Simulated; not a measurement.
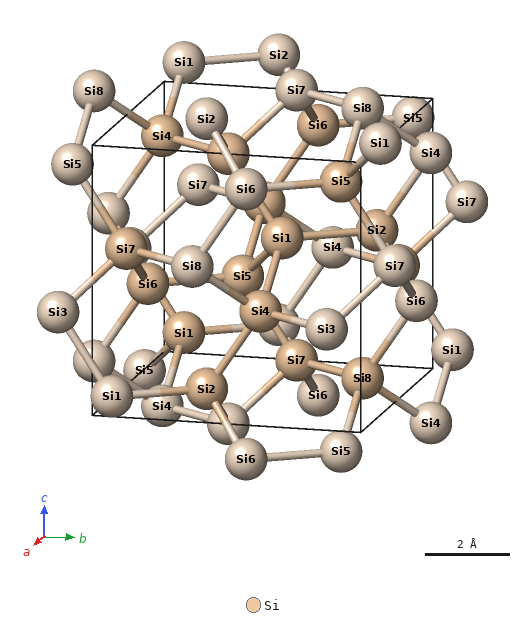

Fig. 1: The structure (ball-and-stick view of the cell 2 times as large as that of the calculation, set on its symmetry axes, seen slightly off an axis; neighbours outside the cell are drawn fainter; atoms are numbered from 1 in the order of the input). Near neighbours in the crystal (not all of them lie inside the picture): Si has 4 Si at 2.31 to 2.39 Å.

Field-gradient calculation of Si

The run: field-gradient calculation of Si (8 atoms in the cell). Method and program: DFT, r2SCAN, plane-wave PAW, default files, scalar-relativistic, no spin polarisation.

The structure derives from an entry of the Crystallography Open Database. It belongs to a series of runs on one base structure; here: functional r2SCAN. Figures and captions count atoms from 1; the log counts them from 0 in places.

## Output
```
Engine: dft, aarch64-unknown-linux-gnu
Pseudopotentials: kind: paw
Pseudopotential: Si, paw, valence charge 4, recommended cutoff 500 eV (meta_gga), Si.paw
Functional definition: r2SCAN
  parameter k0 = 0.174
  parameter k1 = 0.065
  parameter a1 = 4.9479
  exchange = r2scan_x(k0 = k0, k1 = k1, a1 = a1)
  correlation = r2scan_c
Crystal: 8 atoms, lattice volume = 146.113 Å³
Basis set: ecut = 500 eV, 3781 PW (Γ), exchange–correlation on 180×180×180 points (64 copies of the dense FFT grid, shifted against one another)
Bands: 24, of which v1, the nominal top of the filled ones, is band 16 counted from 1 (15 counted from 0)
Symmetry: 24 space group operations
Space group: Ia-3 (ITA 206), of the structure as read, at distance tolerance 5.3e-5 Å
k-points: 24 of 343
Non-local potential: Si, projectors of the file, l = 0: 2, l = 1: 2, l = 2: 2
PAW form: soft (Blöchl's): semilocal exchange-correlation on the pseudo side does not see the compensation charge
PAW frozen core: Si, regenerated for the run's functional (the file was generated under x = pbe(κ = 0.804, μ = 0.2195149727645171), c = pbe(β = 0.06672455060314922))
PAW one-centre angular grid: Si, 302 points (default); XC on 160 Gauss nodes
Initial density: superposition of atomic densities (neutral atoms: chi_scale 0, normalization atom), corrected by the library's trained network
Initial wavefunctions: pseudopotential atomic-orbital guess
Functional: x = r2scan, c = r2scan; τ floored in thin density (d = 2e-4 eV/Å³)
SCF iter   1: F=—  HF=-5110.957707 eV  |F-HF|=—  |Δ(HF+E_count)|=         —  Δρ=4.93e-3  dr2=3.24e-2  dr2_τ=5.02e-2  ethr=1.77e-3  ⟨swp⟩=7.5  Hψ=3516  notcnv=0  defer=1
preconditioner: auto → Kerker (q_TF=auto, 2.118 Å⁻¹)  [metal: Δε(μ)=0.076 eV  Ē_g=8.304 eV  σ=0.050 eV  W_gap=0.36  n_scr=18 (ndim 8)  ℏωp=17.4 eV  f_vac=0.000  D(μ)=0.39/eV (n_scr^D=0)]
SCF iter   2: F=—  HF=-5111.040592 eV  |F-HF|=—  |Δ(HF+E_count)|=   8.29e-2  Δρ=3.35e-3  dr2=1.47e-2  dr2_τ=4.15e-5  ethr=1.01e-4  ⟨swp⟩=2.0  Hψ=1300  notcnv=0  defer=40
SCF iter   3: F=—  HF=-5111.039756 eV  |F-HF|=—  |Δ(HF+E_count)|=   8.37e-4  Δρ=5.56e-4  dr2=3.37e-4  dr2_τ=9.76e-6  ethr=4.60e-5  ⟨swp⟩=2.7  Hψ=911  notcnv=0  defer=40
SCF iter   4: F=—  HF=-5111.040050 eV  |F-HF|=—  |Δ(HF+E_count)|=   2.94e-4  Δρ=1.88e-4  dr2=4.67e-5  dr2_τ=2.88e-7  ethr=1.05e-6  ⟨swp⟩=2.5  Hψ=953  notcnv=0  defer=40
SCF iter   5: F=—  HF=-5111.040138 eV  |F-HF|=—  |Δ(HF+E_count)|=   8.80e-5  Δρ=3.99e-5  dr2=2.12e-6  dr2_τ=1.47e-8  ethr=1.46e-7  ⟨swp⟩=2.0  Hψ=918  notcnv=0  defer=40
SCF iter   6: F=—  HF=-5111.040140 eV  |F-HF|=—  |Δ(HF+E_count)|=   1.88e-6  Δρ=9.76e-6  dr2=1.00e-7  dr2_τ=1.48e-9  ethr=3.13e-10  ⟨swp⟩=12.6  Hψ=4522  notcnv=0
SCF iter   7: F=-5111.040140 eV  HF=-5111.040140 eV  |F-HF|=7.07e-9  |Δ(HF+E_count)|=   1.25e-7  Δρ=2.40e-6  dr2=5.42e-9  dr2_τ=9.76e-11  ethr=3.13e-10  ⟨swp⟩=8.4  Hψ=3320  notcnv=0
SCF 1 converged in 7 iterations: F = -5111.040140 eV  dr2 = 5.42e-9
  greatest PAW one-centre occupation: 0.648 electrons in one spin orbital (limit 2), on the Si atom at site 7 (counted from 0), in its partial waves of l = 0
SCF converged after 7 iterations
Free energy (F): -5111.040140 eV
Harris-Foulkes:  -5111.040140 eV  (|F-HF|=7.07e-9)
Internal energy: -5111.036862 eV  (E = F + TS)
E sigma→0 (E₀):  -5111.038501 eV
Entropy (-TS):   -0.003279 eV (-0.410 meV/atom)
Fermi energy:    7.573722 eV
--- Per-component energies (eV) ---
  E_band       = 60.026822
  E_kinetic    = 324.706892
  E_local      = -139.464540  (includes V_loc(G=0)·N_el)
  E_nonlocal   = 199.557982
  E_hartree    = 39.051870
  E_xc         = -412.849735
  E_vxc        = -398.944498  (∫ρ·V_xc dr)
  E_paw        = -4155.512095  (= ΣΔE_a)
  E_vpaw       = -19.413163  (= ΣTr[D̂ρ^β])
  E_aug_tail   = 0.000037  (compensation charges beyond the density's cutoff)
  E_vtau       = 15.480020  (kinetic-family band-sum trace: ∫τ·v_τ [+ j·A + Jᵃ·Aᵃ] dr)
  E_ewald      = -965.915810
  E_core_change = -0.611464  (= ΣΔE_core)
  E_smearing   = -0.003279  (= −TS)
  E_closure    = -0.000000  (closes the sum)
  Σ components = -5111.040140   (vs F -5111.040140, Δ=0.00e0)
--- Forces (eV/Å), atoms counted from 1 ---
  atom   1  Si     0.07061667     0.07061667     0.07061667
  atom   2  Si    -0.07061667    -0.07061667     0.07061667
  atom   3  Si     0.07061667    -0.07061667    -0.07061667
  atom   4  Si    -0.07061667     0.07061667    -0.07061667
  atom   5  Si    -0.07061667    -0.07061667    -0.07061667
  atom   6  Si     0.07061667     0.07061667    -0.07061667
  atom   7  Si    -0.07061667     0.07061667     0.07061667
  atom   8  Si     0.07061667    -0.07061667     0.07061667
  max |Σ_I F_I| component: 5.55e-17 eV/Å
--- Stress (GPa, compression-positive) ---
        0.749013       0.000000      -0.000000
        0.000000       0.749013      -0.000000
        0.000000       0.000000       0.749013
  P = ⅓ Tr σ = 0.7490 GPa (7.490 kbar)
--- PAW observables at the nuclei: V_zz in 10²¹ V/m², potentials from the cell's mean, atoms counted from 1 ---
  atom   1  Si V_zz =    -1.510259   η = 0.0000   by run symmetry: allowed
            electrostatic potential = -1358.973041 V   contact ρ = 12789.820818 e/Å³
  atom   2  Si V_zz =    -1.510259   η = 0.0000   by run symmetry: allowed
            electrostatic potential = -1358.973041 V   contact ρ = 12789.820818 e/Å³
  atom   3  Si V_zz =    -1.510259   η = 0.0000   by run symmetry: allowed
            electrostatic potential = -1358.973041 V   contact ρ = 12789.820818 e/Å³
  atom   4  Si V_zz =    -1.510259   η = 0.0000   by run symmetry: allowed
            electrostatic potential = -1358.973041 V   contact ρ = 12789.820818 e/Å³
  atom   5  Si V_zz =    -1.510259   η = 0.0000   by run symmetry: allowed
            electrostatic potential = -1358.973041 V   contact ρ = 12789.820818 e/Å³
  atom   6  Si V_zz =    -1.510259   η = 0.0000   by run symmetry: allowed
            electrostatic potential = -1358.973041 V   contact ρ = 12789.820818 e/Å³
  atom   7  Si V_zz =    -1.510259   η = 0.0000   by run symmetry: allowed
            electrostatic potential = -1358.973041 V   contact ρ = 12789.820818 e/Å³
  atom   8  Si V_zz =    -1.510259   η = 0.0000   by run symmetry: allowed
            electrostatic potential = -1358.973041 V   contact ρ = 12789.820818 e/Å³
--- Band table (eV; the first three rows and the last of 24) ---
  k-point 0: bands = ["-5.7913", "-1.1719", "-0.8949", "-0.8949", "-0.8949", "0.8192", "0.8192", "0.8192", "2.3303", "2.3303", "3.3303", "3.3303", "3.3303", "6.0106", "6.0106", "6.5680", "9.4036", "9.4036", "9.4036", "11.4988", "11.4988", "11.4988", "13.3569", "13.3569"]
  k-point 1: bands = ["-5.6601", "-1.6764", "-1.3290", "-1.1763", "-0.5937", "0.6271", "1.0432", "1.3054", "2.1964", "2.5833", "3.6881", "3.7899", "4.0162", "5.4458", "5.6586", "6.3642", "9.4969", "9.9050", "10.1191", "10.5666", "10.7410", "11.0614", "12.6024", "13.1960"]
  k-point 2: bands = ["-5.2691", "-2.7102", "-1.7240", "-1.5907", "-0.3405", "0.2784", "1.4695", "2.2312", "2.2436", "3.3289", "4.1502", "4.5927", "4.7138", "4.9500", "5.3361", "6.4098", "8.8227", "9.0172", "9.6806", "10.5024", "10.9563", "11.0202", "11.2183", "12.1658"]
  k-point 23: bands = ["-3.6297", "-3.2270", "-3.2225", "-1.6479", "-1.6443", "-1.2620", "1.7059", "3.3840", "3.4507", "4.0683", "4.6131", "5.0924", "5.1032", "7.0742", "7.4767", "7.5378", "7.5880", "9.7047", "9.7368", "10.4205", "10.7746", "11.2013", "11.2998", "11.4092"]
--- Löwdin populations: 8 sites ---
  site symbol       q [e]
     0     Si      3.9576
     1     Si      3.9576
     2     Si      3.9576
     3     Si      3.9576
     4     Si      3.9576
     5     Si      3.9576
     6     Si      3.9576
     7     Si      3.9576
  spilling = 0.010603 (of n_electrons = 32.000000)
```

## File populations.tsv
```
# site	symbol	l	j	q
# orbitals = lowdin
# n_electrons = 32.000000
# spilling = 0.010603
0	Si	0_3S	-	1.198114
0	Si	1_3P	-	2.759475
1	Si	0_3S	-	1.198114
1	Si	1_3P	-	2.759475
2	Si	0_3S	-	1.198114
2	Si	1_3P	-	2.759475
3	Si	0_3S	-	1.198114
3	Si	1_3P	-	2.759475
4	Si	0_3S	-	1.198114
4	Si	1_3P	-	2.759475
5	Si	0_3S	-	1.198114
5	Si	1_3P	-	2.759475
6	Si	0_3S	-	1.198114
6	Si	1_3P	-	2.759475
7	Si	0_3S	-	1.198114
7	Si	1_3P	-	2.759475
```

## File rho_z.tsv
```
# z_ang	rho[e/angstrom^3]
# format = dft-planar-average/11
# lattice	-3.318000000	3.318000000	3.318000000
# lattice	3.318000000	-3.318000000	3.318000000
# lattice	3.318000000	3.318000000	-3.318000000
# sites	8
# site	14	0.665590800	0.665590800	0.665590800
# site	14	-0.665590800	2.652409200	0.665590800
# site	14	0.665590800	-0.665590800	2.652409200
# site	14	2.652409200	0.665590800	-0.665590800
# site	14	2.652409200	2.652409200	2.652409200
# site	14	0.665590800	3.983590800	-0.665590800
# site	14	-0.665590800	0.665590800	3.983590800
# site	14	3.983590800	-0.665590800	0.665590800
0.000000	2.169961e-1
0.127710	2.177539e-1
0.255420	2.197558e-1
0.383130	2.222967e-1
0.510840	2.244720e-1
0.638549	2.254248e-1
0.766259	2.245917e-1
0.893969	2.219232e-1
1.021679	2.179892e-1
1.149389	2.138255e-1
1.277099	2.105448e-1
1.404809	2.089806e-1
1.532519	2.095128e-1
1.660228	2.120133e-1
1.787938	2.158632e-1
1.915648	2.200566e-1
2.043358	2.234656e-1
2.171068	2.252488e-1
2.298778	2.251461e-1
2.426488	2.234876e-1
2.554198	2.210137e-1
2.681907	2.186358e-1
2.809617	2.171900e-1
2.937327	2.171900e-1
3.065037	2.186358e-1
3.192747	2.210137e-1
3.320457	2.234876e-1
3.448167	2.251461e-1
3.575877	2.252488e-1
3.703587	2.234656e-1
3.831296	2.200566e-1
3.959006	2.158632e-1
4.086716	2.120133e-1
4.214426	2.095128e-1
4.342136	2.089806e-1
4.469846	2.105448e-1
4.597556	2.138255e-1
4.725266	2.179892e-1
4.852975	2.219232e-1
4.980685	2.245917e-1
5.108395	2.254248e-1
5.236105	2.244720e-1
5.363815	2.222967e-1
5.491525	2.197558e-1
5.619235	2.177539e-1
```

## File v_z.tsv
```
# z_ang	v_es[eV]	v_tot[eV]
# format = dft-planar-average/11
# xc	r2scan
# density_cutoff_ev	2000
# datasets	Si=:simpson_from_first_knot:soft:shift=0
# lattice	-3.318000000	3.318000000	3.318000000
# lattice	3.318000000	-3.318000000	3.318000000
# lattice	3.318000000	3.318000000	-3.318000000
# sites	8
# site	14	0.665590800	0.665590800	0.665590800
# site	14	-0.665590800	2.652409200	0.665590800
# site	14	0.665590800	-0.665590800	2.652409200
# site	14	2.652409200	0.665590800	-0.665590800
# site	14	2.652409200	2.652409200	2.652409200
# site	14	0.665590800	3.983590800	-0.665590800
# site	14	-0.665590800	0.665590800	3.983590800
# site	14	3.983590800	-0.665590800	0.665590800
0.000000	5.642256e-1	-1.004545e1
0.127710	6.293294e-1	-9.969930e0
0.255420	7.896165e-1	-9.781807e0
0.383130	1.013196e0	-9.488483e0
0.510840	1.299900e0	-9.109069e0
0.638549	1.637084e0	-8.735436e0
0.766259	1.945462e0	-8.429245e0
0.893969	2.110390e0	-8.258632e0
1.021679	2.082681e0	-8.282840e0
1.149389	1.932979e0	-8.423794e0
1.277099	1.794897e0	-8.562860e0
1.404809	1.729987e0	-8.645415e0
1.532519	1.752091e0	-8.615189e0
1.660228	1.856520e0	-8.497335e0
1.787938	2.014142e0	-8.347978e0
1.915648	2.119331e0	-8.247584e0
2.043358	2.051273e0	-8.321288e0
2.171068	1.802597e0	-8.570767e0
2.298778	1.465118e0	-8.916653e0
2.426488	1.148564e0	-9.304055e0
2.554198	8.937275e-1	-9.649594e0
2.681907	7.007443e-1	-9.887542e0
2.809617	5.813591e-1	-1.002542e1
2.937327	5.813591e-1	-1.002542e1
3.065037	7.007443e-1	-9.887542e0
3.192747	8.937275e-1	-9.649594e0
3.320457	1.148564e0	-9.304055e0
3.448167	1.465118e0	-8.916653e0
3.575877	1.802597e0	-8.570767e0
3.703587	2.051273e0	-8.321288e0
3.831296	2.119331e0	-8.247584e0
3.959006	2.014142e0	-8.347978e0
4.086716	1.856520e0	-8.497335e0
4.214426	1.752091e0	-8.615189e0
4.342136	1.729987e0	-8.645415e0
4.469846	1.794897e0	-8.562860e0
4.597556	1.932979e0	-8.423794e0
4.725266	2.082681e0	-8.282840e0
4.852975	2.110390e0	-8.258632e0
4.980685	1.945462e0	-8.429245e0
5.108395	1.637084e0	-8.735436e0
5.236105	1.299900e0	-9.109069e0
5.363815	1.013196e0	-9.488483e0
5.491525	7.896165e-1	-9.781807e0
5.619235	6.293294e-1	-9.969930e0
```

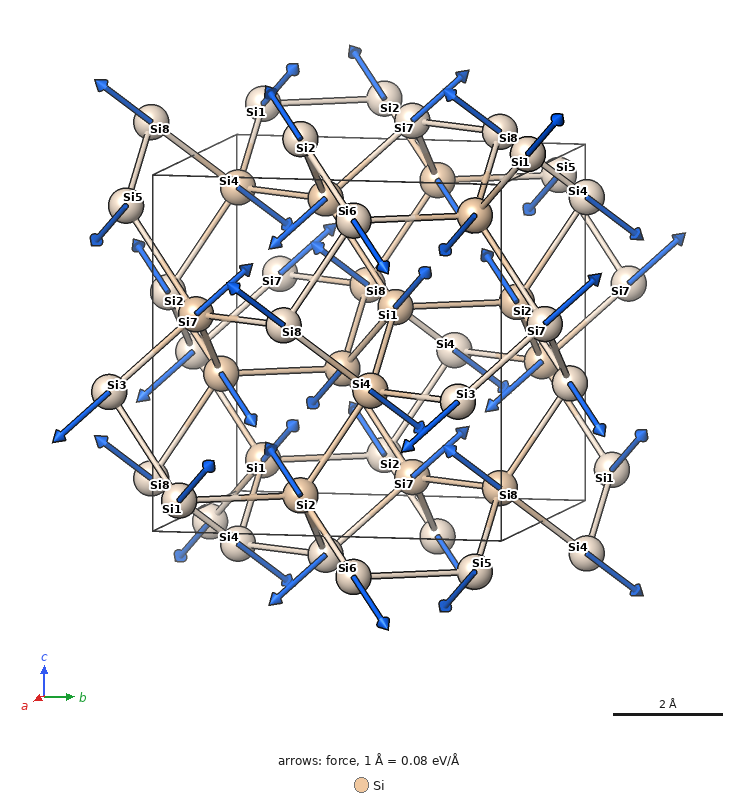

Fig. 2: Forces on the atoms as blue arrows (ball-and-stick view of the cell 2 times as large as that of the calculation, set on its symmetry axes, seen slightly off an axis; neighbours outside the cell are drawn fainter; atoms are numbered from 1 in the order of the input). The largest act on all 8 Si atoms (0.12 eV/Å). The geometry is not a stationary point of this energy.

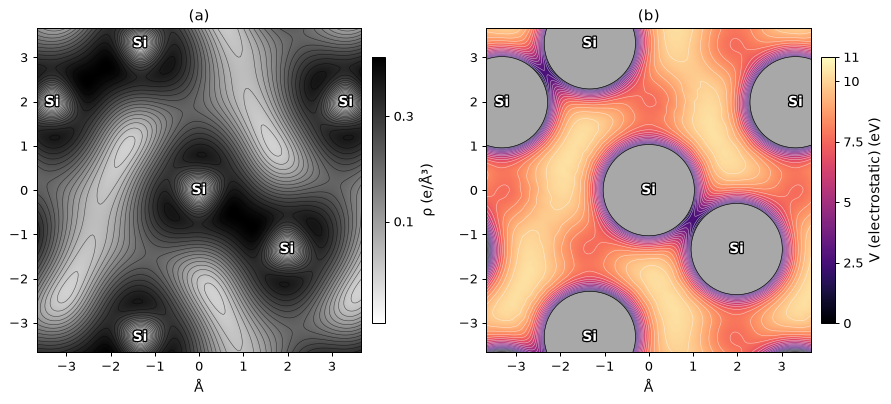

Fig. 3: (a) valence charge density (pseudo); (b) electrostatic potential (local pseudopotential plus Hartree) felt by an electron on the (010) plane of the conventional cell. Grey discs, where drawn, cover atomic cores. The section cuts through Si sites. Si–Si (2.39 Å): the density is about 0.55 e/Å³ at the midpoint, a local maximum along the line. Away from the nuclei the density in this plane falls to 0.06 e/Å³ at its lowest. Outside the cores the potential energy rises away from the atoms and is highest about 2.0 Å from the nearest atoms; outside the discs it spans about 9 eV, and its zero is arbitrary. In a PAW calculation such maps are meaningful between the atoms, not at the nuclei.

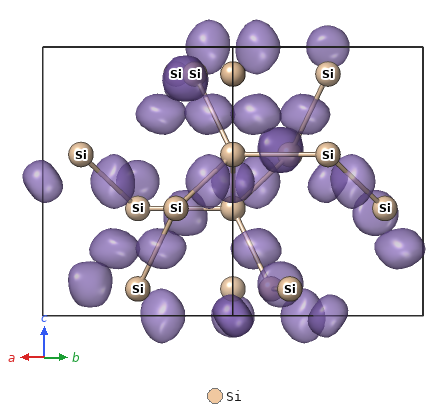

Fig. 4: Isosurface of the ELF at 0.85 (purple), seen along [110]. Core shells and regions of very low density are left out. Sticks mark near contacts. The outline is the cell set on symmetry axes. Along the contacts the grid gives the following. Si–Si (2.31 Å): the ELF peaks at about 0.95 between the atoms, which marks localised, shared-pair bonding.

This output came from the following input.

## Input file
```yaml
crystal:
  lattice:
    - [-3.318, 3.318, 3.318]
    - [3.318, -3.318, 3.318]
    - [3.318, 3.318, -3.318]
  atoms:
    - { symbol: Si, position: [0.2006, 0.2006, 0.2006] }
    - { symbol: Si, position: [0.5, 0.0, 0.2994] }
    - { symbol: Si, position: [0.2994, 0.5, 0.0] }
    - { symbol: Si, position: [0.0, 0.2994, 0.5] }
    - { symbol: Si, position: [0.7994, 0.7994, 0.7994] }
    - { symbol: Si, position: [0.5, 0.0, 0.7006] }
    - { symbol: Si, position: [0.7006, 0.5, 0.0] }
    - { symbol: Si, position: [0.0, 0.7006, 0.5] }
kpoints:
  mp_grid: { grid: [7, 7, 7] }
scf:
  occupations: { method: fermi_dirac, width: 0.05 }
hamiltonian:
  xc: r2scan
  pseudopotentials: { kind: paw }
output:
  forces: true
  stress: true
  populations: true
  efg: { contact_densities: true }
  write_density: true
  write_potential: true
  elf: true
  volumetric_format: npy
```

Launch command:
```bash
dft run input.yaml --threads 1 --pin off --max-ram 3072MiB --backend cpu --events-out ev --progress --plain --runs-dir out
```

## Summary

```csv
quantity,value
outcome,converged
space group (tolerance 0.01 Å),Ia-3 (206)
electrons treated,32
free energy,−5111.0401 eV
Fermi energy,7.574 eV
pressure,0.75 GPa
field gradient V_zz (10²¹ V/m²),"Si −1.51, Si −1.51, Si −1.51, Si −1.51, Si −1.51, Si −1.51, Si −1.51, Si −1.51"
largest force (length of the vector),0.122 eV/Å
hardware,"1 thread of Arm Neoverse V1, 24 GiB of memory available, shared host"
wall time,23 s
peak memory,0.78 GiB
```
